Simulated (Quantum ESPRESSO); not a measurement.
Consider WN2 (R-3m).

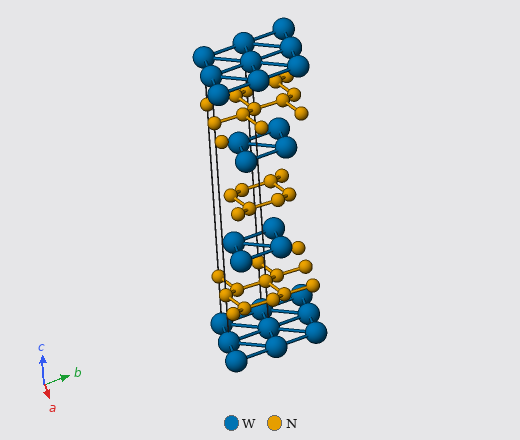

The structure (tungsten blue, nitrogen orange). Bonds to atoms that aren't drawn are left out. 2×2×1 conventional cells are drawn. Some periodic images of atoms are drawn too.

```
CELL_PARAMETERS angstrom
1.44500 0.83427 5.46667
-1.44500 0.83427 5.46667
0.00000 -1.66854 5.46667
ATOMIC_POSITIONS crystal
W 0.00000 0.00000 0.00000
N 0.82300 0.82300 0.82300
N 0.17700 0.17700 0.17700
```

Absorber: atom 2, with 3 N at 1.70 Å (pyramidal, site symmetry 3m). Method: Quantum ESPRESSO XSpectra, PBE, excited-electron core hole (neutral cell), 12-atom cell with 5.8 Å between holes, 7×7×7 k points, dipole transitions, Lorentzian half width 0.3 eV up to 4 eV, rising linearly to 2.5 eV at 25 eV, without spin-orbit coupling.

Where do the maxima of the N K edge fall?

Main maxima up to 24 eV above the zero (height): 0.8 eV (2.51), 2.4 eV (4.25), 4.2 eV (2.24) and 13.5 eV (0.50). A K edge sees empty p states on the absorber. The total-energy difference is 405.70 eV. One term is added: -7.82 eV, since the hole is spin-paired here and a spin-polarised one costs that much less in the free atom (computed apart). The photon energy is then 397.88 eV. The functional leaves an error of a few eV in such absolute values.

The N K spectrum (energy from the energy zero of the input (xe0, at the border of filled and empty states); intensity scaled to a mean of 1 over the first 20 eV; the points at xe0, where the cut of filled states can leave a spike, are interpolated; polarised curves are means over the symmetry-equivalent atoms):

| E (eV) | isotropic | ε ⊥ c | ε ∥ c |
| --- | --- | --- | --- |
| -2.0 | 0.10 | 0.11 | 0.08 |
| -0.5 | 0.43 | 0.44 | 0.41 |
| 1.0 | 2.44 | 2.60 | 2.13 |
| 2.5 | 4.20 | 5.88 | 0.85 |
| 4.0 | 2.22 | 3.06 | 0.54 |
| 5.5 | 1.19 | 1.55 | 0.45 |
| 7.0 | 0.47 | 0.52 | 0.38 |
| 8.5 | 0.39 | 0.36 | 0.45 |
| 10.0 | 0.32 | 0.31 | 0.35 |
| 11.5 | 0.35 | 0.38 | 0.30 |
| 13.0 | 0.49 | 0.54 | 0.39 |
| 14.5 | 0.46 | 0.46 | 0.47 |
| 16.0 | 0.41 | 0.33 | 0.57 |
| 17.5 | 0.42 | 0.29 | 0.69 |
| 19.0 | 0.44 | 0.31 | 0.71 |
| 20.5 | 0.42 | 0.31 | 0.65 |
| 22.0 | 0.41 | 0.31 | 0.60 |
| 23.5 | 0.39 | 0.32 | 0.54 |
| 25.0 | 0.39 | 0.33 | 0.49 |
| 26.5 | 0.40 | 0.36 | 0.46 |
| 28.0 | 0.42 | 0.42 | 0.43 |
| 29.5 | 0.44 | 0.46 | 0.42 |
| 31.0 | 0.44 | 0.46 | 0.41 |

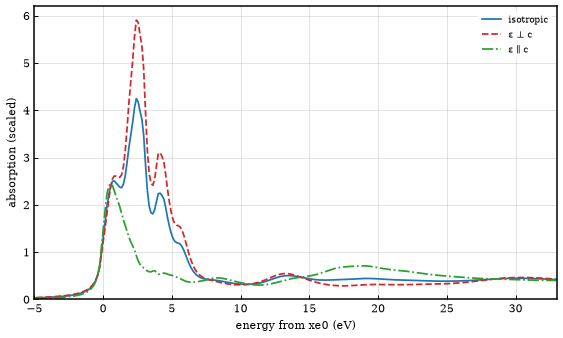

The N K edge.

The holes are only 5.8 Å apart, so the shape is probably not converged with cell size; no larger cell was run here. The structure is a published determination, not relaxed.

Wall times in the study that this comes from, which may hold more runs than are used here (PBE, WN2, cutoff 50 Ry), on shared hosts:

| program | run | atoms | k-mesh | core hole | hardware | wall time |
| --- | --- | --- | --- | --- | --- | --- |
| Quantum ESPRESSO's pw.x | SCF | 3 | 11×11×11 | – | 4 MPI ranks of Intel Xeon Platinum 8488C (Sapphire Rapids) | 38 s |
| Quantum ESPRESSO's pw.x | SCF | 12 | 6×6×6 | XCH | 4 MPI ranks of Intel Xeon Platinum 8488C (Sapphire Rapids) | 2.2 min |
| Quantum ESPRESSO's xspectra.x | a stored spectrum broadened anew | 12 | 7×7×7 | XCH | 1 thread of Intel Xeon Platinum 8488C (Sapphire Rapids) | 10 s |

Each time is that of one step. Some steps read the files of earlier runs, which need not all be listed here.

[Banner, clock and machine lines of the logs are left out without a mark of their own.]

[Logs are printed without paths, hosts, clocks, repeated set-up lines and the standing remarks that a program may print on its own settings, such as how far it seeks lower states.]

[Hosts, paths, dates, database ids (printed as entryN), source tags and the programs' standing remarks are cut or masked in the printed files.]

[Lists of maxima count a maximum above −3 eV only where it reaches 4 % of the highest in the window and stands out from its surroundings by 2 % of it (1.5 % where it reaches 55 %); shoulders and weaker maxima are passed over, and of the rest the first, up to two pre-edge ones and the few strongest are named.]

[This study's Quantum ESPRESSO runs used version 7.5.]
